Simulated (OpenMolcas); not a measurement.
**BH (SMILES [BH]): HF/6-31G(d) (Cartesian functions)**

Aim: an optimisation with harmonic vibrations of BH. 

The calculation is run with OpenMolcas 26.06.

**What was measured.**

Huber and Herzberg, Constants of Diatomic Molecules quotes, for the gas: harmonic wavenumber 2366.9 cm⁻¹.

How close the calculation comes is told below.

## 1. The molecule

The species is BH (2 atoms), meant as a singlet with charge 0. As SMILES, `[BH]`. The bond length is the measured one. The run starts from this shape.

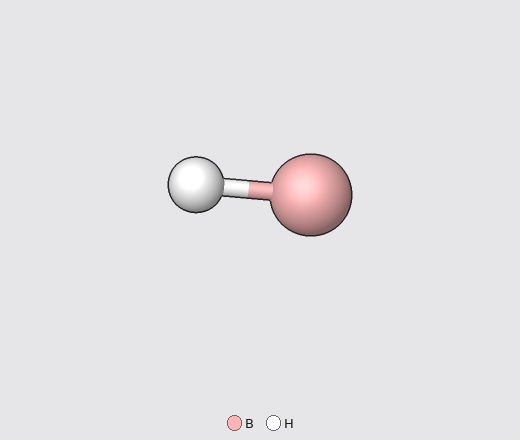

Viewed from a chosen angle; boron pink, hydrogen white.

## 2. An optimisation with harmonic vibrations at HF/6-31G(d) (Cartesian functions)

File job.inp:

```
>>> EXPORT MOLCAS_PRINT=2

&GATEWAY
  BASLIB=$CurrDir
  COORD
  2
  angstrom
  B        0.000000       0.000000       0.000000
  H        0.000000       0.000000       1.232400
  BASIS=6-31Gs
  GROUP=NoSym
>>> EXPORT MOLCAS_MAXITER=50
>>> Do While

&SEWARD

&SCF
  PRORBITALS=0

&SLAPAF
>>> EndDo
>>> COPY $Project.Opt.xyz $CurrDir/final.xyz
>>> COPY $Project.slapaf.h5 $CurrDir/final.slapaf.h5

&MCKINLEY

&MCLR
  THERMOCHEMISTRY
  1
  1.0
  298.15
  End of PT
```

The basis set 6-31G* is read from a file made from the Basis Set Exchange's data (not shown).

The run is started by

```bash
$ export MOLCAS_MEM=1860
$ pymolcas job.inp > job.log
```

Log:

```text
--- Start Module: gateway ---

                                              &GATEWAY

                       available to each process: 1.9 GB of memory, 1 thread

 Basis Set     1 Label: B.6-31GS
 Basis set is read from library:.
 basistype.tbl is not found

 Basis Set     2 Label: H.6-31GS
 Basis set is read from library:.
 basistype.tbl is not found

++    Symmetry information:
      ---------------------

                    Character Table for C1

                             E
                    a        1  x, y, xy, Rz, z, xz, Ry, yz, Rx, I
--

++    Basis set information:
      ----------------------

      Basis set label: B.6-31GS.........

      Electronic valence basis set:
      ------------------
      Associated Effective Charge   5.000000 au
      Associated Actual Charge      5.000000 au
      Nuclear Model: Point charge

      Shell  nPrim  nBasis  Cartesian Spherical Contaminant
         s      10       3        X
         p       4       2        X
         d       1       1        X

      Basis set label: H.6-31GS.........

      Electronic valence basis set:
      ------------------
      Associated Effective Charge   1.000000 au
      Associated Actual Charge      1.000000 au
      Nuclear Model: Point charge

      Shell  nPrim  nBasis  Cartesian Spherical Contaminant
         s       4       2        X
--

++    Molecular structure info:
      -------------------------

                    ************************************************
                    **** Cartesian Coordinates / bohr, angstrom ****
                    ************************************************

     Center  Label                x              y              z                     x              y              z
        1      B1               0.000000       0.000000       0.000000              0.000000       0.000000       0.000000
        2      H2               0.000000       0.000000       2.328898              0.000000       0.000000       1.232400
--

            Nuclear Potential Energy              2.14693773 au

--- Stop Module: gateway /rc=_RC_ALL_IS_WELL_ ---

>>> EXPORT MOLCAS_MAXITER = 50

--- Start Module: seward ---

                                              &SEWARD

                       available to each process: 1.9 GB of memory, 1 thread

               SEWARD will generate:
                  Multipole Moment integrals up to order  2
                  Kinetic Energy integrals
                  Nuclear Attraction integrals (point charge)
                  One-Electron Hamiltonian integrals
                  Velocity integrals
                  Orbital angular momentum around (  0.0000   0.0000   0.1953 )
                  Velocity quadrupole around (  0.0000   0.0000   0.1953 )
                  Two-Electron Repulsion integrals

                   Integrals are discarded if absolute value <: 1.00E-14
                   Integral cutoff threshold is set to       <: 1.00E-16

            Nuclear Potential Energy              2.14693773 au

      Basis set specifications :
      Symmetry species         a
      Basis functions           17

--- Stop Module: seward /rc=_RC_ALL_IS_WELL_ ---

--- Start Module: scf ---

                                                &SCF

                       available to each process: 1.9 GB of memory, 1 thread

++    Input section:
      --------------

      Header of the integral files:

      Cartesian coordinates in angstrom:
      -----------------------------------------------------
      No.  Label        X            Y            Z
      -----------------------------------------------------
       1   B1         0.00000000   0.00000000   0.00000000
       2   H2         0.00000000   0.00000000   1.23240000
      -----------------------------------------------------
      Nuclear repulsion energy =    2.14693773
--

++    Orbital specifications:
      -----------------------

      Symmetry species               1
                                     a
      Frozen orbitals                0
      Occupied orbitals              3
      Secondary orbitals            14
      Deleted orbitals               0
      Total number of orbitals      17
      Number of basis functions     17
--

      Molecular charge                           0.000

++    Optimization specifications:
      ----------------------------

      SCF Algorithm: Conventional
      Minimized density differences are used
      Number of density matrices in core                 5
      Maximum number of NDDO SCF iterations            400
      Maximum number of HF SCF iterations              400
      Threshold for SCF energy change             1.00E-09
      Threshold for density matrix                1.00E-04
      Threshold for Fock matrix                   1.50E-04
      Threshold for linear dependence             1.00E-09
      Threshold at which DIIS is turned on        1.50E-01
      Maximum depth in the DIIS procedure                5
      Maximum depth in the BFGS Hessian update          30
      Threshold at which QNR/C2DIIS is turned on  7.50E-02
      Threshold for Norm(delta) (QNR/C2DIIS)      1.00E-03
      All orbitals punched on: SCFORB
--

      Input vectors read from INPORB
      Orbital file label: *Guess orbitals

++ Convergence information
                                   SCF        iterations: Energy and convergence statistics

Iter     Tot. SCF        One-elec.       Two-elec.     Energy      Max Dij or  Max Fij      DNorm      TNorm      AccCon     Time
         Energy          Energy          Energy        Change      Delta Norm                                                in Sec.
[... 8 lines left out ...]
       Convergence after   7 Iterations
[... 4 lines left out ...]
 *                                                       Final Results                                                       *
[... 109 lines left out ...]
 Convergence test a la Schlegel.
[... 1 line left out ...]
 Convergence criterion on step/parameter<=: 3.0E-04
[... 18 lines left out ...]
  force constant weighted redundant internal coordinates.
[... 21 lines left out ...]
       +  Value      Threshold Converged? +  Value      Threshold Converged? +
[... 69 lines left out ...]
Iter      Energy       Change     Norm      Max    Element    Max     Element     Final Energy Update Update   Index
[... 12 lines left out ...]
 Convergence not reached yet!
[... 54 lines left out ...]
       +  Value      Threshold Converged? +  Value      Threshold Converged? +
[... 14 lines left out ...]
  Geometrical information of the final structure
[... 6 lines left out ...]
 * Nuclear coordinates of the final structure / bohr     *
[... 69 lines left out ...]
      Nuclear repulsion energy =    2.15921704
[... 40 lines left out ...]
                                   SCF        iterations: Energy and convergence statistics
[... 10 lines left out ...]
 *                                             SCF/KS-DFT Program, Final results                                             *
[... 37 lines left out ...]
      Dipole Moment (debye):
[... 17 lines left out ...]
>>> COPY job.slapaf.h5 final.slapaf.h5
[... 32 lines left out ...]
     Convergence threshold=               1.0000E-04
[... 41 lines left out ...]
      Perturbation no:    2 converged in    3 steps.
[... 14 lines left out ...]
      Perturbation no:    4 converged in    3 steps.
[... 14 lines left out ...]
      Perturbation no:    6 converged in    4 steps.
[... 15 lines left out ...]
      Perturbation no:    8 converged in    4 steps.
[... 106 lines left out ...]
 Thermal contributions to INTERNAL ENERGY:
[... 55 lines left out ...]
 Thermal contributions to INTERNAL ENERGY:
[... 55 lines left out ...]
 Thermal contributions to INTERNAL ENERGY:
[... 55 lines left out ...]
 Thermal contributions to INTERNAL ENERGY:
[... 121 lines left out ...]
     Convergence threshold=               1.0000E-04
[... 41 lines left out ...]
      Perturbation no:    2 converged in    3 steps.
[... 14 lines left out ...]
      Perturbation no:    4 converged in    3 steps.
[... 14 lines left out ...]
      Perturbation no:    6 converged in    4 steps.
[... 1 line left out ...]
 Process perturbation number                     7
        Iteration         Delta     Res(kappa) Res(CI)
            1          0.0153166   1.4628809   0.0000000   0.0000000   0.2995065
            2          0.0005175   0.2229710   0.0000000   0.0000000   0.0101199
            3          0.0000002   0.0047645   0.0000000   0.0000000   0.0000034
            4          0.0000000   0.0001451   0.0000000   0.0000000   0.0000000
      Perturbation no:    7 converged in    4 steps.

 Process perturbation number                     8
        Iteration         Delta     Res(kappa) Res(CI)
            1          0.0153166   1.4628809   0.0000000   0.0000000   0.2995065
            2          0.0005175   0.2229710   0.0000000   0.0000000   0.0101199
            3          0.0000002   0.0047645   0.0000000   0.0000000   0.0000034
            4          0.0000000   0.0001451   0.0000000   0.0000000   0.0000000
      Perturbation no:    8 converged in    4 steps.

 Process perturbation number                     9
        Iteration         Delta     Res(kappa) Res(CI)
            1          0.0106487   0.9358073   0.0000000   0.0000000   0.1801919
            2          0.0000695   0.0810807   0.0000000   0.0000000   0.0011768
            3          0.0000009   0.0093541   0.0000000   0.0000000   0.0000160
            4          0.0000000   0.0010127   0.0000000   0.0000000   0.0000002
      Perturbation no:    9 converged in    4 steps.

      ************************************
      * Harmonic frequencies in cm-1     *
      * Intensities in km/mole           *
      * No correction due to curvilinear *
      * representations has been done    *
      ************************************

    Symmetry a
   ==============

                        1         2         3         4         5         6

     Frequency:        i2.10     i2.10      0.00      0.00      0.00   2513.06

     Intensity:    6.803E+01 6.803E+01 9.880E-19 9.880E-19 1.467E-24 3.909E+02
[... 7 lines of this table left out ...]
     H2         z    0.00000   0.00000   0.00000  -0.00000   0.70711  -0.99584

++ Principal components of the normal modes
   ----------------------------------------

   (Only contributions larger than 0.50 times the maximum are printed)

      Mode      1
        Frequency:           i2.10 cm-1
      ---------------------------------
        Rzx                      1.0000
      ---------------------------------

      Mode      2
        Frequency:           i2.10 cm-1
      ---------------------------------
        Ryz                     -1.0000
      ---------------------------------

      Mode      3
        Frequency:            0.00 cm-1
      ---------------------------------
        Tx                      -1.0000
      ---------------------------------

      Mode      4
        Frequency:            0.00 cm-1
      ---------------------------------
        Tx                      -1.0000
      ---------------------------------

      Mode      5
        Frequency:            0.00 cm-1
      ---------------------------------
        Tz                       1.0000
      ---------------------------------

      Mode      6
        Frequency:         2513.06 cm-1
      ---------------------------------
        Bond H2 B1              -1.0000
      ---------------------------------
--

++ Thermochemistry

 *********************
 *                   *
 *  THERMOCHEMISTRY  *
 *                   *
 *********************

 Mass-centered Coordinates (angstrom):
 ********************************************************
 Label        X           Y           Z          Mass
 --------------------------------------------------------
 B1         0.000000    0.000000   -0.102768     11.00931
 H2         0.000000    0.000000    1.122623      1.00783
 --------------------------------------------------------
 Molecular mass:   12.017130
 Rotational Constants (cm-1):   12.1591   12.1591
 Rotational Constants (GHz) :  364.5216  364.5216
 Rotational temperatures (K):   17.4943   17.4943
 Rotational Symmetry factor:  1
 Vibrational temperature (K):
   3615.73
 Number of trans. and rot. degrees of freedom:  5
 ZPVE                 3.593 kcal/mol      0.005725 au.
 ZPVE corrected energy                  -25.112533 au.

 *****************************************************
 Temperature =   298.15 kelvin, Pressure =   1.00 atm
 -----------------------------------------------------
 Molecular Partition Function and Molar Entropy:
                        q/V (M**-3)    S(kcal/mol*K)
 Electronic            1.000000E+00        0.000
 Translational         1.274541E+27       33.402
 Rotational            1.704272E+01        7.622
 Vibrational           2.325997E-03        0.000
 TOTAL                 5.052446E+25       41.025

 Thermal contributions to INTERNAL ENERGY:
 Electronic           0.000 kcal/mol      0.000000 au.
 Translational        0.889 kcal/mol      0.001416 au.
 Rotational           0.592 kcal/mol      0.000944 au.
 Vibrational          3.593 kcal/mol      0.005725 au.
 TOTAL                5.074 kcal/mol      0.008086 au.

 Thermal contributions to
 ENTHALPY             5.666 kcal/mol      0.009030 au.
 GIBBS FREE ENERGY   -6.565 kcal/mol     -0.010462 au.

 Sum of energy and thermal contributions
 INTERNAL ENERGY                        -25.110172 au.
 ENTHALPY                               -25.109228 au.
 GIBBS FREE ENERGY                      -25.128720 au.
 -----------------------------------------------------
--

 ************************************
 *       Polarizabilities           *
 ************************************

       16.1042467626130090
        0.0000000000000001     16.1042467626130410
       -0.0000000000000003      0.0000000000000014     17.1613086410823961

++    Isotopic shifts:
      ----------------

 ****************************************
 * Isotope shifted frequencies in cm-1  *
 ****************************************

  Single substitutions:
  -----------------------

 Masses:
 =======
  10   1

 Frequencies:
 ============
                         1         2         3         4         5         6

            Freq.      i2.11     i2.11      0.00      0.00      0.00   2523.52

 Masses:
 =======
  11   2

 Frequencies:
 ============
                         1         2         3         4         5         6

            Freq.      i1.55     i1.55      0.00      0.00      0.00   1850.62

 Masses:
 =======
  11   3

 Frequencies:
 ============
                         1         2         3         4         5         6

            Freq.      i1.31     i1.31      0.00      0.00      0.00   1569.40

  Full substitutions:
  -----------------------

 Masses:
 =======
  11   2

 Frequencies:
 ============
                         1         2         3         4         5         6

            Freq.      i1.55     i1.55      0.00      0.00      0.00   1850.62

 Masses:
 =======
  11   3

 Frequencies:
 ============
                         1         2         3         4         5         6

            Freq.      i1.31     i1.31      0.00      0.00      0.00   1569.40

 Masses:
 =======
  10   1

 Frequencies:
 ============
                         1         2         3         4         5         6

            Freq.      i2.11     i2.11      0.00      0.00      0.00   2523.52

--

      The response parameters are written to the file RESP.
--- Stop Module: mclr /rc=_RC_ALL_IS_WELL_ ---

.##################.
.# Happy landing! #.
.##################.

    Timing: Wall=5.91 User=4.32 System=1.54
```

Wall time 6.3 s (1 thread of Arm Neoverse V1, shared host); peak memory 0.37 GiB.

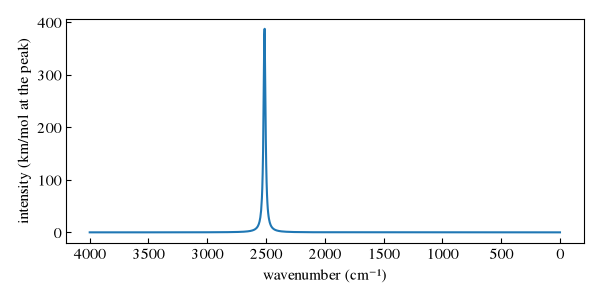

Harmonic infrared spectrum, unscaled, lines broadened by 10 cm⁻¹.

## 3. Results

At HF/6-31G* (Cartesian functions):

| quantity | value |
| --- | --- |
| total energy | -25.11826 Eh |
| dipole moment | 1.49 D |
| HOMO energy | -9.17 eV |
| LUMO energy | 2.25 eV |
| HOMO–LUMO gap | 11.41 eV |
| harmonic wavenumber | 2513 cm⁻¹ |
| zero-point energy | 15.0 kJ/mol |
| ideal-gas entropy at 298.15 K and 1 atm (symmetry number 1 as used) | 41.0 cal/(mol K) |

**Reading.** At the final geometry: Bond lengths: B1–H2 1.225 Å. The one mode is real, so the shape is a minimum at this level. The measured harmonic wavenumber is 2367 cm⁻¹ (Huber and Herzberg, Constants of Diatomic Molecules); the computed value is 146 cm⁻¹ (6 %) too high.
